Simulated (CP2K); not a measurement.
# C2H3F3 (SMILES CC(F)(F)F) at B3LYP/cc-pVDZ

Aim: the energy change on altering one bond length of C2H3F3 at B3LYP/cc-pVDZ, from 2 runs. 

The results are computed with CP2K 2026.2.

1 further run of the same task is left out (set aside as unsound or not needed).

**The experiment to reproduce.**

From NIST CCCBDB, for the gas: dipole moment 2.32 D.

The results are compared with them further down.

## Step 1: The system as given

C2H3F3 has 8 atoms, charge 0, and is taken as a singlet. SMILES: `CC(F)(F)F`. Geometry: relaxed at PBE0-D4/def2-TZVP.

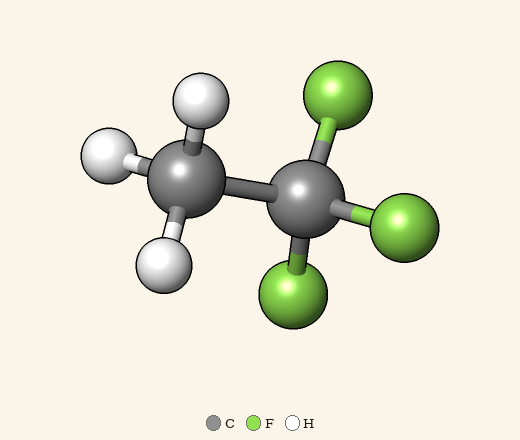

Viewed from a chosen angle; carbon grey, fluorine green, hydrogen white.

## Step 2: A single-point energy at B3LYP/cc-pVDZ

The input, gas.inp:

```
&GLOBAL
  PROJECT_NAME gas
  RUN_TYPE ENERGY
  PRINT_LEVEL MEDIUM
&END

&FORCE_EVAL
  METHOD QS
  &DFT
    BASIS_SET_FILE_NAME ./cc_pvdz.basis
    POTENTIAL_FILE_NAME POTENTIAL
    &QS
      METHOD GAPW
      EPS_DEFAULT 1.0E-10
    &END
    &MGRID
      CUTOFF 280
      REL_CUTOFF 50
      NGRIDS 4
    &END
    &POISSON
      PERIODIC NONE
      POISSON_SOLVER MULTIPOLE
    &END
    &SCF
      SCF_GUESS ATOMIC
      EPS_SCF 1.0E-07
      MAX_SCF 100
      ADDED_MOS 3
      &DIAGONALIZATION
        ALGORITHM STANDARD
      &END
      &MIXING
        METHOD DIRECT_P_MIXING
        ALPHA 0.4
      &END
    &END
    &XC
      &XC_FUNCTIONAL
        &HYB_GGA_XC_B3LYP
        &END
      &END
      &HF
        FRACTION 0.2
        &SCREENING
          EPS_SCHWARZ 1.0E-10
        &END
        &MEMORY
          MAX_MEMORY 1050
        &END
      &END
    &END
    &PRINT
      &MOMENTS
        PERIODIC F
        REFERENCE COM
        MAX_MOMENT 1
      &END
      &MO ON
        ENERGIES T
        OCCUPATION_NUMBERS T
        NDIGITS 6
        &EACH
          QS_SCF 0
        &END
        ADD_LAST NUMERIC
      &END
      &LOWDIN ON
      &END
      &HIRSHFELD OFF
      &END
    &END
  &END
  &SUBSYS
    &CELL
      ABC 10.2 9.6 10.1
      PERIODIC NONE
    &END
    &COORD
      UNIT bohr
      C     -1.1629375    -0.2673962     0.8910059
      C      1.0537113     0.2076809    -0.8006770
      F      3.1989284    -0.7218754     0.1774453
      F      0.7468198    -0.8658725    -3.0759072
      F      1.4252314     2.6839780    -1.1903385
      H     -0.8345031     0.6345700     2.7115680
      H     -1.3946179    -2.2952614     1.1550006
      H     -2.8583997     0.5160842     0.0264562
    &END
    &TOPOLOGY
      &CENTER_COORDINATES
      &END
    &END
    &KIND C
      BASIS_SET cc-pVDZ
      POTENTIAL ALL
      LEBEDEV_GRID 194
      RADIAL_GRID 100
    &END
    &KIND F
      BASIS_SET cc-pVDZ
      POTENTIAL ALL
      LEBEDEV_GRID 194
      RADIAL_GRID 100
    &END
    &KIND H
      BASIS_SET cc-pVDZ
      POTENTIAL ALL
      LEBEDEV_GRID 194
      RADIAL_GRID 100
    &END
  &END
&END
```

On the command line:

```bash
$ OMP_NUM_THREADS=1 cp2k.psmp -i gas.inp -o gas.out
```

What it wrote:

```text
CP2K| version string:                                       CP2K version 2026.2
[...]
 GLOBAL| Method name                                                        CP2K
[...]
 GLOBAL| Run type                                                         ENERGY
[...]
 DFT| Spin restricted Kohn-Sham (RKS) calculation                            RKS
 DFT| Multiplicity                                                             1
[...]
 DFT| Charge                                                                   0
[...]
 FUNCTIONAL| HYB_GGA_XC_B3LYP:
[...]
 QS| Method:                                                                GAPW
[...]
 QS| Density cutoff [a.u.]:                                                140.0
[...]
 QS| Relative density cutoff [a.u.]:                                        25.0
[...]
                             - Atoms:                                          8
[...]
                             - Spherical basis functions:                     85
[...]
 Number of electrons:                                                         42
[...]
     1 P_Mix/Diag. 0.40E+00    5.5     0.97513292      -378.3709620227 -3.78E+02
[...]
    14 DIIS/Diag.  0.19E-07    1.3     0.00000005      -377.5778378075 -5.68E-14
  *** SCF run converged in    14 steps ***
[...]
  Overlap energy of the core charge distribution:               0.00000286724831
  Self energy of the core charge distribution:               -376.14708416910514
  Core Hamiltonian energy:                                    -26.93285758205592
  Hartree energy:                                              84.28964651213838
  Exchange-correlation energy:                                -12.46090399188932
  Hartree-Fock Exchange energy:                                -8.33687594930822
[...]
                     Mulliken Population Analysis
 #  Atom  Element  Kind  Atomic population                           Net charge
       1     C        1          6.025163                             -0.025163
       2     C        1          5.612541                              0.387459
       3     F        2          9.167658                             -0.167658
       4     F        2          9.167679                             -0.167679
       5     F        2          9.167409                             -0.167409
       6     H        3          0.953142                              0.046858
       7     H        3          0.953329                              0.046671
       8     H        3          0.953079                              0.046921
 # Total charge                             42.000000                 -0.000000
[...]
  Dipole moment [Debye]
    X= -0.1646557E+01 Y= -0.3522035E+00 Z=  0.1257016E+01  Total=      2.1012586
 ENERGY| Total FORCE_EVAL ( QS ) energy [hartree]           -377.577837807473657
[...]
```

Wall time 24 s (1 thread of Arm Neoverse V1, shared host); peak memory 0.61 GiB.

## Step 3: The distorted shape

The input, gas.inp:

```
&GLOBAL
  PROJECT gas
  RUN_TYPE ENERGY
  PRINT_LEVEL MEDIUM
&END GLOBAL

&FORCE_EVAL
  METHOD QUICKSTEP
  &DFT
    BASIS_SET_FILE_NAME ./cc_pvdz.basis
    POTENTIAL_FILE_NAME POTENTIAL
    &QS
      METHOD GAPW
      EPS_DEFAULT 1.0E-10
    &END QS
    &MGRID
      CUTOFF 280
      REL_CUTOFF 50
      NGRIDS 4
    &END MGRID
    &POISSON
      PERIODIC NONE
      POISSON_SOLVER MULTIPOLE
    &END POISSON
    &SCF
      SCF_GUESS ATOMIC
      EPS_SCF 1.0E-07
      MAX_SCF 100
      ADDED_MOS 10
      &DIAGONALIZATION
        ALGORITHM STANDARD
      &END DIAGONALIZATION
      &MIXING
        METHOD DIRECT_P_MIXING
        ALPHA 0.4
      &END MIXING
    &END SCF
    &XC
      &XC_FUNCTIONAL
        &HYB_GGA_XC_B3LYP
        &END HYB_GGA_XC_B3LYP
      &END XC_FUNCTIONAL
      &HF
        FRACTION 0.2
        &SCREENING
          EPS_SCHWARZ 1.0E-10
        &END SCREENING
        &MEMORY
          MAX_MEMORY 1050
        &END MEMORY
      &END HF
    &END XC
    &PRINT
      &MOMENTS
        PERIODIC F
        REFERENCE COM
        MAX_MOMENT 1
      &END MOMENTS
      &MO ON
        ENERGIES T
        OCCUPATION_NUMBERS T
        NDIGITS 6
        &EACH
          QS_SCF 0
        &END EACH
        ADD_LAST NUMERIC
      &END MO
      &LOWDIN ON
      &END LOWDIN
      &HIRSHFELD OFF
      &END HIRSHFELD
    &END PRINT
  &END DFT
  &SUBSYS
    &CELL
      ABC 10.8 9.8 10.5
      PERIODIC NONE
    &END CELL
    &COORD
      C      4.401231     4.592796     6.041714
      C      6.160769     4.969904     4.698886
      F      7.295969     4.478004     5.216486
      F      5.998369     4.401804     3.494886
      F      6.357369     6.280304     4.492686
      H      4.575031     5.070096     7.005114
      H      4.278631     3.519696     6.181414
      H      3.504031     5.007396     5.584214
    &END COORD
    &KIND C
      BASIS_SET cc-pVDZ
      POTENTIAL ALL
      LEBEDEV_GRID 194
      RADIAL_GRID 100
    &END KIND
    &KIND F
      BASIS_SET cc-pVDZ
      POTENTIAL ALL
      LEBEDEV_GRID 194
      RADIAL_GRID 100
    &END KIND
    &KIND H
      BASIS_SET cc-pVDZ
      POTENTIAL ALL
      LEBEDEV_GRID 194
      RADIAL_GRID 100
    &END KIND
  &END SUBSYS
&END FORCE_EVAL
```

On the command line:

```bash
$ OMP_NUM_THREADS=1 cp2k.psmp gas.inp > gas.out
```

What it wrote (excerpt; [...] marks lines left out):

```text
CP2K| version string:                                       CP2K version 2026.2
[...]
 GLOBAL| Method name                                                        CP2K
[...]
 GLOBAL| Run type                                                         ENERGY
[...]
 DFT| Spin restricted Kohn-Sham (RKS) calculation                            RKS
 DFT| Multiplicity                                                             1
[...]
 DFT| Charge                                                                   0
[...]
 FUNCTIONAL| HYB_GGA_XC_B3LYP:
[...]
 QS| Method:                                                                GAPW
[...]
 QS| Density cutoff [a.u.]:                                                140.0
[...]
 QS| Relative density cutoff [a.u.]:                                        25.0
[...]
                             - Atoms:                                          8
[...]
                             - Spherical basis functions:                     85
[...]
 Number of electrons:                                                         42
[...]
     1 P_Mix/Diag. 0.40E+00    5.2     0.96490495      -377.9480703611 -3.78E+02
[...]
    16 DIIS/Diag.  0.18E-07    1.4     0.00000002      -377.4794030051 -5.68E-14
  *** SCF run converged in    16 steps ***
[...]
  Overlap energy of the core charge distribution:               0.00000274226791
  Self energy of the core charge distribution:               -376.14708416910514
  Core Hamiltonian energy:                                    -27.45859125647844
  Hartree energy:                                              84.82577371177599
  Exchange-correlation energy:                                -12.32453956896324
  Hartree-Fock Exchange energy:                                -8.28954913750591
[...]
                     Mulliken Population Analysis
 #  Atom  Element  Kind  Atomic population                           Net charge
       1     C        1          6.148042                             -0.148042
       2     C        1          5.608830                              0.391170
       3     F        2          9.143461                             -0.143461
       4     F        2          9.143429                             -0.143429
[...]
  Dipole moment [Debye]
    X= -0.1505269E+01 Y= -0.3222496E+00 Z=  0.1149401E+01  Total=      1.9211464
 ENERGY| Total FORCE_EVAL ( QS ) energy [hartree]           -377.479403005099186
[...]
```

It took 27 s on 1 thread of Arm Neoverse V1, shared host; peak memory 0.66 GiB.

## Step 4: What came out

Level: B3LYP/cc-pVDZ.

| quantity | value |
| --- | --- |
| first shape: total energy | -377.57784 Eh |
| first shape: dipole moment | 2.10 D |
| first shape: HOMO energy | -10.29 eV |
| first shape: LUMO energy | 1.83 eV |
| first shape: HOMO–LUMO gap | 12.12 eV |
| distorted shape: total energy | -377.47940 Eh |
| distorted shape: dipole moment | 1.92 D |
| distorted shape: HOMO energy | -8.18 eV |
| distorted shape: LUMO energy | -1.49 eV |
| distorted shape: HOMO–LUMO gap | 6.69 eV |
| energy change with the C1–C2 bond stretched from 1.497 to 2.245 Å | 2.679 eV |

In words: With the C1–C2 bond stretched from 1.497 to 2.245 Å the energy rises by 2.68 eV (62 kcal/mol). The first shape isn't relaxed at this level, so the change isn't measured from a minimum. Experiment gives 2.32 D for the dipole moment (NIST CCCBDB), so the computed value is 0.22 D (9 %) too low.
